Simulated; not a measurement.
**SiO2: band edges, effective masses and transport**

How do electrons and holes move in SiO2? Find the band edges, their curvature and the transport coefficients against doping.

Main program and level: unnamed code; DFT PBEsol, scalar-relativistic, plane waves, PAW; PAW set soft_1.

**1. The starting structure**

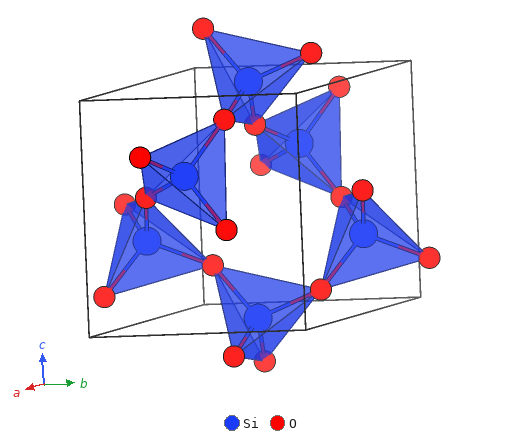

The starting structure, seen slightly off an axis (silicon blue, oxygen red). Some periodic images of atoms are drawn too.

**2. A first look on a coarse mesh**

A coarse mesh with broad smearing shows cheaply whether there is a gap and how far the cell is from rest. The later settings follow from it.

input.yaml

```yaml
crystal:
  lattice:
    - [4.9149661767, 0.0, 0.0]
    - [-2.4574830884, 4.2564855678, 0.0]
    - [0.0, 0.0, 5.43130114]
  atoms:
    - { symbol: Si, position: [0.53108859, 0.53108859, 0.0] }
    - { symbol: Si, position: [0.0, 0.46891141, 0.66666667] }
    - { symbol: Si, position: [0.46891141, 0.0, 0.33333333] }
    - { symbol: O, position: [0.26922311, 0.41339429, 0.78489098] }
    - { symbol: O, position: [0.58660571, 0.85582882, 0.11822431] }
    - { symbol: O, position: [0.14417118, 0.73077689, 0.45155765] }
    - { symbol: O, position: [0.41339429, 0.26922311, 0.21510902] }
    - { symbol: O, position: [0.73077689, 0.14417118, 0.54844235] }
    - { symbol: O, position: [0.85582882, 0.58660571, 0.88177569] }
kpoints:
  mp_grid: { grid: [6, 6, 4] }
hamiltonian:
  xc: pbesol
  pseudopotentials: { kind: paw, paw: { folder: soft_1 }, xc_functional: pbe }
scf:
  occupations: { method: gaussian, width: 0.1 }
output:
  forces: true
  stress: true
  eigenvalues: true
basis:
  ecutwfc: 600.0
```

Command:

```console
> dft run input.yaml --threads 4 --pin off --max-ram 10240MiB --backend cpu --events-out ev --progress --plain --runs-dir out
```

Numbers of over 12 decimals in the logs are rounded to 6 here.

The log of the run:

```text
Engine: dft, aarch64-unknown-linux-gnu
Pseudopotentials: kind: paw
Pseudopotential: Si, paw, valence charge 4, recommended cutoff 420 eV (normal), soft_1/Si.paw
Pseudopotential: O, paw, valence charge 6, recommended cutoff 420 eV (normal), soft_1/O.paw
Functional definition: PBEsol
  exchange = pbesol_x
  correlation = pbesol_c
Crystal: 9 atoms, lattice volume = 113.625 Å³
Basis set: ecut = 600 eV, 3753 PW (Γ), exchange–correlation on 80×80×90 points (8 copies of the dense FFT grid, shifted against one another)
Bands: 33, of which v1, the nominal top of the filled ones, is band 24 counted from 1 (23 counted from 0)
Symmetry: 6 space group operations
Space group: P3121 (ITA 152), of the structure as read, at distance tolerance 4.8e-5 Å
k-points: 24 of 144 (time reversal used)
Non-local potential: Si, projectors of the file, l = 0: 2, l = 1: 2, l = 2: 1
Non-local potential: O, projectors of the file, l = 0: 2, l = 1: 2, l = 2: 1
PAW form: soft (Blöchl's): semilocal exchange-correlation on the pseudo side does not see the compensation charge
PAW frozen core: Si, regenerated for the run's functional, and the local potential with it (the file was generated under x = pbe(κ = 0.804, μ = 0.219515), c = pbe(β = 0.066725))
PAW frozen core: O, regenerated for the run's functional, and the local potential with it (the file was generated under x = pbe(κ = 0.804, μ = 0.219515), c = pbe(β = 0.066725))
PAW one-centre angular grid: Si, 110 points (default); XC on 64 Gauss nodes
PAW one-centre angular grid: O, 110 points (default); XC on 64 Gauss nodes
Initial density: superposition of atomic densities (chi_scale 0.1, normalization cell, long waves kept (reshape's long-wave potential 0.01 eV rms))
Initial wavefunctions: pseudopotential atomic-orbital guess
Functional: x = pbesol(κ = 0.804, μ = 0.123457), c = pbesol(β = 0.046)
SCF iter   1: F=—  HF=-5244.331296 eV  |F-HF|=—  |Δ(HF+E_count)|=         —  Δρ=1.24e-1  dr2=1.58e1  ethr=3.10e-3  ⟨swp⟩=6.9  Hψ=4260  notcnv=0  defer=6
preconditioner: auto → Resta (q_TF=auto, 2.363 Å⁻¹)  ε∞=2.8  [insulator: Δε(μ)=7.123 eV  Ē_g=17.982 eV  σ=0.100 eV  W_gap=1.00  n_scr=22 (ndim 8)  ℏωp=24.1 eV  f_vac=0.003  D(μ)=0.00/eV (n_scr^D=0)  ε∞_Penn≈2.8]
SCF iter   2: F=—  HF=-5239.987664 eV  |F-HF|=—  |Δ(HF+E_count)|=    4.34e0  Δρ=4.29e-2  dr2=8.83e-1  ethr=3.10e-3  ⟨swp⟩=3.3  Hψ=1872  notcnv=0  defer=64
SCF iter   3: F=—  HF=-5239.889749 eV  |F-HF|=—  |Δ(HF+E_count)|=   9.79e-2  Δρ=2.06e-2  dr2=2.69e-1  ethr=1.84e-3  ⟨swp⟩=2.0  Hψ=872  notcnv=0  defer=64
SCF iter   4: F=—  HF=-5239.885952 eV  |F-HF|=—  |Δ(HF+E_count)|=   3.80e-3  Δρ=1.59e-3  dr2=2.62e-3  ethr=5.60e-4  ⟨swp⟩=3.0  Hψ=1452  notcnv=0  defer=64
SCF iter   5: F=—  HF=-5239.890608 eV  |F-HF|=—  |Δ(HF+E_count)|=   4.66e-3  Δρ=3.77e-4  dr2=1.98e-4  ethr=5.45e-6  ⟨swp⟩=2.0  Hψ=1204  notcnv=0  defer=40
automatic band count: iteration 5 solves 32 bands in place of 33: the levels show a gap, and the empty bands left out lie too high to hold charge; the band table lists the bands solved (type scf.n_extra_bands for more)
SCF iter   6: F=—  HF=-5239.890877 eV  |F-HF|=—  |Δ(HF+E_count)|=   2.69e-4  Δρ=9.14e-5  dr2=1.39e-5  ethr=4.12e-7  ⟨swp⟩=2.0  Hψ=1138  notcnv=0  defer=40
SCF iter   7: F=—  HF=-5239.890909 eV  |F-HF|=—  |Δ(HF+E_count)|=   3.16e-5  Δρ=1.49e-5  dr2=2.49e-7  ethr=2.90e-8  ⟨swp⟩=2.0  Hψ=1344  notcnv=0  defer=40
SCF iter   8: F=-5239.890909 eV  HF=-5239.890909 eV  |F-HF|=1.14e-8  |Δ(HF+E_count)|=   6.75e-7  Δρ=3.28e-6  dr2=1.28e-8  ethr=2.08e-10  ⟨swp⟩=13.8  Hψ=4604  notcnv=0
SCF 1 converged in 8 iterations: F = -5239.890909 eV  dr2 = 1.28e-8
  greatest PAW one-centre occupation: 0.859 electrons in one spin orbital (limit 2), on the O atom at site 4 (counted from 0), in its partial waves of l = 0
SCF converged after 8 iterations
Free energy (F): -5239.890909 eV
Harris-Foulkes:  -5239.890909 eV  (|F-HF|=1.14e-8)
Internal energy: -5239.890909 eV  (E = F + TS)
E sigma→0 (E₀):  -5239.890909 eV
Fermi energy:    5.297864 eV
--- Per-component energies (eV) ---
  E_band       = -211.635778
  E_kinetic    = 1163.681022
  E_local      = -2923.769072  (includes V_loc(G=0)·N_el)
  E_nonlocal   = 383.920616
  E_hartree    = 1065.524323
  E_xc         = -595.533249
  E_vxc        = -692.366534  (∫ρ·V_xc dr)
  E_paw        = -2442.640651  (= ΣΔE_a)
  E_vpaw       = -274.150218  (= ΣTr[D̂ρ^β])
  E_aug_tail   = 0.001228  (compensation charges beyond the density's cutoff)
  E_ewald      = -1891.381536
  E_core_change = 0.306410  (= ΣΔE_core)
  E_smearing   = -0.000000  (= −TS)
  E_closure    = 0.000000  (closes the sum)
  Σ components = -5239.890909   (vs F -5239.890909, Δ=0.00e0)
--- Forces (eV/Å), atoms counted from 1 ---
  atom   1  Si    -0.01411308    -0.02444456     0.00000000
  atom   2  Si    -0.01411308     0.02444456     0.00000000
  atom   3  Si     0.02822615     0.00000000     0.00000000
  atom   4  O      0.06216480    -0.15018721    -0.09280291
  atom   5  O      0.09898354     0.12892990    -0.09280291
  atom   6  O     -0.16114834     0.02125731    -0.09280291
  atom   7  O     -0.16114834    -0.02125731     0.09280291
  atom   8  O      0.09898354    -0.12892990     0.09280291
  atom   9  O      0.06216480     0.15018721     0.09280291
  max |Σ_I F_I| component: 5.55e-17 eV/Å
--- Stress (GPa, compression-positive) ---
        2.795391       0.000000       0.000000
        0.000000       2.795391      -0.000000
        0.000000      -0.000000       2.500688
  P = ⅓ Tr σ = 2.6972 GPa (26.972 kbar)
--- Band table (eV; the first three rows and the last of 24) ---
  k-point 0: bands = [... 20 lower, 1.3736, 1.6878, 2.0741, 2.0741, 8.2129, 11.5199, 11.5199, 11.9916, ... 4 higher]
  k-point 1: bands = [... 20 lower, 1.3094, 1.8401, 2.1616, 2.2860, 8.8140, 11.3376, 11.4709, 11.4769, ... 4 higher]
  k-point 2: bands = [... 20 lower, 1.1840, 2.1616, 2.1616, 2.2925, 10.1675, 10.1675, 11.2562, 11.9263, ... 4 higher]
  k-point 23: bands = [... 20 lower, 1.4450, 1.6202, 1.8033, 1.8033, 11.2148, 11.9986, 11.9986, 12.3032, ... 4 higher]
```

Elapsed: 3 s, on 4 threads of Arm Neoverse V2, shared host; peak memory 0.46 GiB.

Reading the cycles: dr2 is the Hartree energy of the density residual (eV), the measure of convergence; HF is the Harris–Foulkes estimate of the energy, which meets the free energy F at convergence.

A gap read on the k-mesh alone can miss the band edges.

Numbers from this step:

| Property | Result |
| --- | --- |
| free energy | -5239.8909 eV |
| pressure | 2.697 GPa |
| energy per atom | -582.2101 eV |
| volume per atom | 12.63 Å³/atom |
| VBM k | 0.3333, 0.3333, 0 |
| CBM k | 0, 0, 0 |
| gap on the ground-state mesh | 5.831 eV |
| direct gap on the ground-state mesh | 6.139 eV |

Force by atom:

```csv
atom,x (eV/Å),y (eV/Å),z (eV/Å),size
Si1,-0.014,-0.024,0.000,0.028
Si2,-0.014,0.024,0.000,0.028
Si3,0.028,0.000,0.000,0.028
O4,0.062,-0.150,-0.093,0.187
O5,0.099,0.129,-0.093,0.187
O6,-0.161,0.021,-0.093,0.187
O7,-0.161,-0.021,0.093,0.187
O8,0.099,-0.129,0.093,0.187
O9,0.062,0.150,0.093,0.187
```

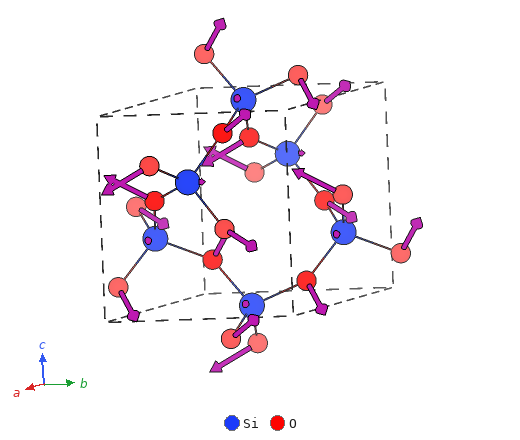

Force as arrows, the longest 0.187 eV/Å. Some periodic images of atoms are drawn too.

The cell starts compressed (2.7 GPa), and the mesh shows a gap of 5.83 eV.

**3. Relaxing the structure**

Band edges move by tens of meV for each per cent of volume, so cell and ions are relaxed before anything is read from the bands.

input.yaml, as its differences from that of step 2:

```diff
@@ -21,3 +21,3 @@
 scf:
-  occupations: { method: gaussian, width: 0.1 }
+  occupations: { method: gaussian, width: 0.02 }
 output:
@@ -26,3 +26,12 @@
   eigenvalues: true
+  write_density: true
+  write_potential: true
+  elf: true
+  volumetric_format: npy
 basis:
   ecutwfc: 600.0
+relax:
+  adjacent_minimum: "off"
+  f_tol: 0.005
+  max_steps: 80
+  cell: { stress_tol: 0.05 }
```

The log of the run:

```text
[...]
Crystal: 9 atoms, lattice volume = 113.625 Å³
Basis set: ecut = 600 eV, 3753 PW (Γ), exchange–correlation on 80×80×90 points (8 copies of the dense FFT grid, shifted against one another)
Bands: 33, of which v1, the nominal top of the filled ones, is band 24 counted from 1 (23 counted from 0)
Symmetry: 6 space group operations
[...]
k-points: 24 of 144 (time reversal used)
[...]
SCF iter   1: F=—  HF=-5244.330983 eV  |F-HF|=—  |Δ(HF+E_count)|=         —  Δρ=1.24e-1  dr2=1.58e1  ethr=3.10e-3  ⟨swp⟩=7.1  Hψ=4169  notcnv=0
[...]
SCF iter   8: F=-5239.890909 eV  HF=-5239.890909 eV  |F-HF|=1.10e-8  |Δ(HF+E_count)|=   6.72e-7  Δρ=3.40e-6  dr2=1.36e-8  ethr=2.08e-10  ⟨swp⟩=20.1  Hψ=7465  notcnv=0
SCF 1 converged in 8 iterations: F = -5239.890909 eV  dr2 = 1.36e-8
[...]
relax step   1: F+E_penalty+E_count = -5239.89090927 eV  Δ(F+E_penalty+E_count) = +0.000e0 eV  max|allowed force component| = 1.612e-1 eV/Å  Δτ_max = 0.0000 Å  P = +2.697 GPa  Ω = 113.625 Å³  (8 SCF iters, dr2 threshold 1.00e-7 eV, accepted)
Crystal: 9 atoms, lattice volume = 114.400 Å³
Basis set: ecut = 600 eV, 3801 PW (Γ), exchange–correlation on 80×80×90 points (8 copies of the dense FFT grid, shifted against one another)
[...]
iter 1 solved again at ethr=6.28e-6 eV; its pass at ethr=3.10e-3 eV (dr2=3.02e-3 eV) is discarded
[...]
SCF iter   5: F=-5239.900647 eV  HF=-5239.900647 eV  |F-HF|=1.09e-7  |Δ(HF+E_count)|=   2.27e-6  Δρ=5.17e-6  dr2=3.67e-8  ethr=1.87e-9  ⟨swp⟩=13.2  Hψ=6856  notcnv=0
SCF 2 converged in 5 iterations: F = -5239.900647 eV  dr2 = 3.67e-8
[...]
relax step   2: F+E_penalty+E_count = -5239.90064709 eV  Δ(F+E_penalty+E_count) = -9.738e-3 eV  max|allowed force component| = 9.981e-2 eV/Å  Δτ_max = 0.0017 Å  P = +1.441 GPa  Ω = 114.400 Å³  energy of the carried Pulay correction = -1.105e-4 eV  (5 SCF iters, dr2 threshold 9.00e-7 eV, accepted)
Crystal: 9 atoms, lattice volume = 115.316 Å³
Basis set: ecut = 600 eV, 3837 PW (Γ), exchange–correlation on 80×80×90 points (8 copies of the dense FFT grid, shifted against one another)
[...]
SCF iter   5: F=-5239.904983 eV  HF=-5239.904982 eV  |F-HF|=1.76e-7  |Δ(HF+E_count)|=   3.44e-6  Δρ=6.59e-6  dr2=5.87e-8  ethr=1.87e-9  ⟨swp⟩=13.5  Hψ=7036  notcnv=0
SCF 3 converged in 5 iterations: F = -5239.904983 eV  dr2 = 5.87e-8
relax step   3: F+E_penalty+E_count = -5239.90498258 eV  Δ(F+E_penalty+E_count) = -4.335e-3 eV  max|allowed force component| = 2.592e-2 eV/Å  Δτ_max = 0.0027 Å  P = -0.008 GPa  Ω = 115.316 Å³  energy of the carried Pulay correction = -2.402e-4 eV  (5 SCF iters, dr2 threshold 9.00e-7 eV, accepted)
[...]
relax step   4: F+E_penalty+E_count = -5239.90511081 eV  Δ(F+E_penalty+E_count) = -1.282e-4 eV  max|allowed force component| = 1.905e-2 eV/Å  Δτ_max = 0.0007 Å  P = -0.050 GPa  Ω = 115.332 Å³  energy of the carried Pulay correction = -2.425e-4 eV  (4 SCF iters, dr2 threshold 4.20e-8 eV, accepted)
[...]
relax step   5: F+E_penalty+E_count = -5239.90528140 eV  Δ(F+E_penalty+E_count) = -1.706e-4 eV  max|allowed force component| = 1.229e-2 eV/Å  Δτ_max = 0.0058 Å  P = -0.021 GPa  Ω = 115.513 Å³  energy of the carried Pulay correction = -2.679e-4 eV  (5 SCF iters, dr2 threshold 3.68e-8 eV, accepted)
[...]
relax step   6: F+E_penalty+E_count = -5239.90537440 eV  Δ(F+E_penalty+E_count) = -9.301e-5 eV  max|allowed force component| = 3.616e-4 eV/Å  Δτ_max = 0.0017 Å  P = -0.002 GPa  Ω = 115.469 Å³  energy of the carried Pulay correction = -2.618e-4 eV  (5 SCF iters, dr2 threshold 1.85e-8 eV, accepted)
[...]
SCF iter   1: F=—  HF=-5239.905610 eV  |F-HF|=—  |Δ(HF+E_count)|=         —  Δρ=4.17e-5  dr2=6.10e-8  ethr=2.29e-7  ⟨swp⟩=4.1  Hψ=7145  notcnv=0
eigensolver tolerance schedule: the retry pair's looser diagonalisation over-reported the residual by 1799.54 of it (diagonalisation noise at 0.15 of the residual, at the tolerance the schedule requests for it); recorded, not acted on — ethr = c·dr2/N_el stays at c = 1.0e-1
[...]
SCF iter   2: F=—  HF=-5239.905649 eV  |F-HF|=—  |Δ(HF+E_count)|=   3.90e-5  Δρ=2.11e-5  dr2=1.68e-8  ethr=1.27e-10  ⟨swp⟩=3.0  Hψ=1844  notcnv=0
[...]
SCF iter   4: F=-5239.905662 eV  HF=-5239.905662 eV  |F-HF|=1.40e-9  |Δ(HF+E_count)|=  8.20e-10  Δρ=2.93e-7  dr2=7.87e-11  ethr=1.00e-12  ⟨swp⟩=8.6  Hψ=4327  notcnv=0
SCF 7 converged in 4 iterations: F = -5239.905662 eV  dr2 = 7.87e-11
relax step   7: F+E_penalty+E_count = -5239.90566175 eV  Δ(F+E_penalty+E_count) = -2.873e-4 eV  max|allowed force component| = 3.853e-4 eV/Å  Δτ_max = 0.0000 Å  P = -0.001 GPa  Ω = 115.469 Å³  stress off target by 3.92e-3 GPa  SCF on the basis re-selected at this cell (its energy is not comparable with the rows above)  (4 SCF iters)
basis re-selected at this cell: Δ(F+E_penalty+E_count) = -2.873e-4 eV, ΔP = +0.001 GPa vs the last step (what re-selecting the basis moved, of the pressure what is left beyond the Pulay correction that the steps carried, after the strain that the cell walked since its last selection, with what the two solves' SCF thresholds leave and, on support functions, any second-order correction that the steps lacked; it is no m [...]
SCF converged after 4 iterations
Free energy (F): -5239.905662 eV
[...]
Internal energy: -5239.905662 eV  (E = F + TS)
E sigma→0 (E₀):  -5239.905662 eV
Fermi energy:    5.101278 eV
[...]
--- Forces (eV/Å), atoms counted from 1 ---
  atom   1  Si    -0.00017100    -0.00029617     0.00000000
  atom   2  Si    -0.00017100     0.00029617    -0.00000000
  atom   3  Si     0.00034199     0.00000000     0.00000000
  atom   4  O      0.00011306    -0.00009442     0.00038526
  atom   5  O      0.00002524     0.00014513     0.00038526
  atom   6  O     -0.00013830    -0.00005070     0.00038526
  atom   7  O     -0.00013830     0.00005070    -0.00038526
  atom   8  O      0.00002524    -0.00014513    -0.00038526
  atom   9  O      0.00011306     0.00009442    -0.00038526
  max |Σ_I F_I| component: 3.76e-17 eV/Å
--- Stress (GPa, compression-positive) ---
        0.000990       0.000000       0.000000
        0.000000       0.000990       0.000000
        0.000000       0.000000      -0.003915
  P = ⅓ Tr σ = -0.0006 GPa (-0.006 kbar)
--- Band table (eV; the first three rows and the last of 24) ---
  k-point 0: bands = [... 20 lower, 1.2390, 1.5565, 1.9277, 1.9277, 7.9621, 11.2983, 11.2983, 11.7435, ... 5 higher]
  k-point 1: bands = [... 20 lower, 1.1661, 1.7073, 2.0179, 2.1428, 8.5609, 11.1556, 11.1946, 11.2549, ... 5 higher]
  k-point 2: bands = [... 20 lower, 1.0365, 2.0233, 2.0233, 2.1513, 9.9094, 9.9094, 11.0504, 11.7370, ... 5 higher]
  k-point 23: bands = [... 20 lower, 1.3167, 1.4848, 1.6672, 1.6672, 10.8632, 11.7563, 11.7563, 12.0608, ... 5 higher]
--- Relaxed structure (6 steps of the walk, 6 accepted, 1 SCFs on fresh bases) ---
  F+E_penalty+E_count = -5239.90566175 eV   max|allowed force component| = 3.853e-4 eV/Å   (the final SCF, on the basis selected at the relaxed cell)
  cell:  # Å, volume = 115.4695 Å³
    - [4.949706, 2.9071553581089858e-11, 1.430681305010201e-18]
    - [-2.474853, 4.286571, -1.4306813050004974e-18]
    - [1.5809795476738837e-18, -9.127789674080466e-19, 5.442242]
  atoms:
    - { symbol: Si, position: [0.529567, 0.529567, 0] }
    - { symbol: Si, position: [2.7613616148711547e-17, 0.470433, 0.666667] }
    - { symbol: Si, position: [0.470433, 0, 0.333333] }
    - { symbol: O, position: [0.266816, 0.412563, 0.785615] }
    - { symbol: O, position: [0.587437, 0.854253, 0.118949] }
    - { symbol: O, position: [0.145747, 0.733184, 0.452282] }
    - { symbol: O, position: [0.412563, 0.266816, 0.214385] }
    - { symbol: O, position: [0.733184, 0.145747, 0.547718] }
    - { symbol: O, position: [0.854253, 0.587437, 0.881051] }
```

The job ended after 20 s (4 threads; peak memory 0.52 GiB).

Relaxation path:

```csv
step,energy less that of the first step (eV),largest force component (eV/Å),pressure (GPa),volume (Å³)
1,0.0000,0.1611,2.70,113.63
2,-0.0097,0.0998,1.44,114.40
3,-0.0141,0.0259,-0.01,115.32
4,-0.0142,0.0191,-0.05,115.33
5,-0.0144,0.0123,-0.02,115.51
6,-0.0145,0.0004,0.00,115.47
7*,-0.0148,0.0004,0.00,115.47
```

Relaxation steps marked * repeat the geometry before them on a plane-wave basis chosen anew for their cell, so energy and pressure can jump there.

The run keeps the 6 symmetry operations that it works with, so distortions that break them were not tested.

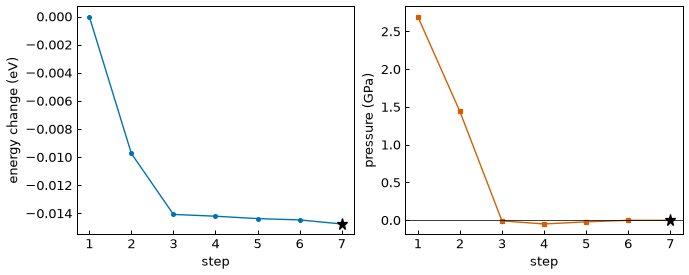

Energy and pressure along the relaxation. Stars mark steps on a basis chosen anew.

```csv
"conventional cell, symmetrised",before,after,change
a (Å),4.915,4.950,+0.7 %
b (Å),4.915,4.950,+0.7 %
c (Å),5.431,5.442,+0.2 %
volume (Å³/atom),12.63,12.83,+1.6 %
```

The atoms that moved most (Å, as changes of fractional coordinates times the final cell):

```csv
atom,dx,dy,dz,length
O9,-0.010,0.004,-0.004,0.011
O5,0.008,-0.007,0.004,0.011
O4,-0.010,-0.004,0.004,0.011
O7,0.002,-0.010,-0.004,0.011
O6,0.002,0.010,0.004,0.011
O8,0.008,0.007,-0.004,0.011
Si3,0.008,0.000,0.000,0.008
Si2,-0.004,0.007,0.000,0.008
```

Numbers from this step:

| Property | Result |
| --- | --- |
| free energy | -5239.9057 eV |
| pressure | -6.45e-4 GPa |
| energy per atom | -582.2117 eV |
| volume per atom | 12.83 Å³/atom |
| gap on the ground-state mesh | 5.722 eV |
| direct gap on the ground-state mesh | 6.034 eV |

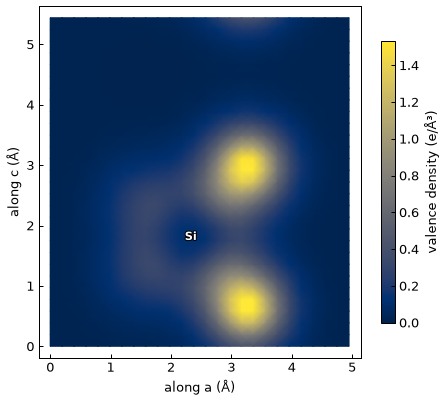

Valence density in the ac plane at fractional y = 0.000, with atoms of Si within 0.2 Å of it. It is the smooth field of the valence electrons, not physical close to the nuclei.

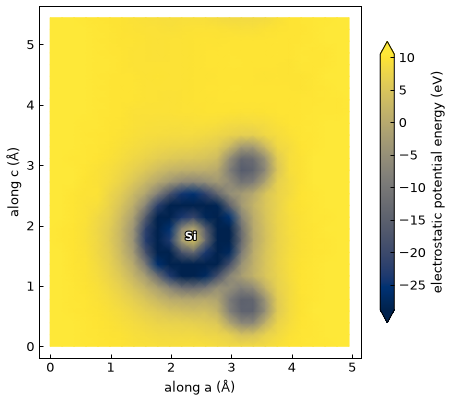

Electrostatic potential energy in the ac plane at fractional y = 0.000, with atoms of Si within 0.2 Å of it. With pseudopotentials it is smooth inside the atoms' cores, unlike the true potential.

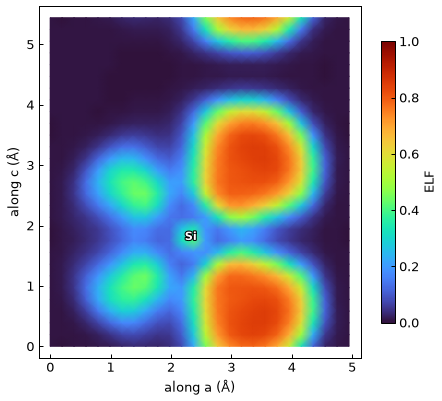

ELF in the ac plane at fractional y = 0.000, with atoms of Si within 0.2 Å of it. It is the smooth field of the valence electrons, not physical close to the nuclei.

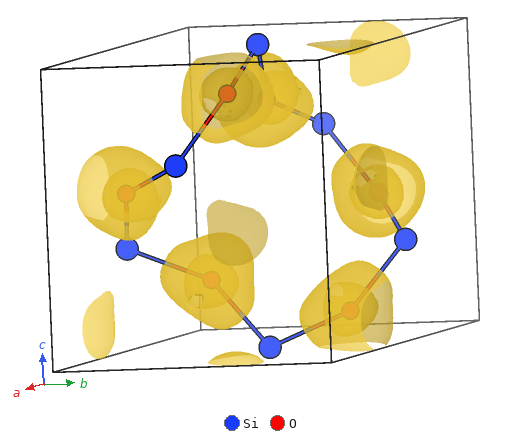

Surface of ELF = 0.78.

The relaxation ends with a largest force component of 3.8e-4 eV/Å and a pressure of 0.00 GPa.

(Continued in part 2 of 3.)

[Launcher and loader lines and one remark on files are left out of these logs.]

[Logs are printed without paths, hosts, clocks, repeated set-up lines and the standing remarks that a program may print on its own settings, such as how far it seeks lower states.]

[Hosts, paths, dates, database ids (printed as entryN), source tags and the programs' standing remarks are cut or masked in the printed files.]
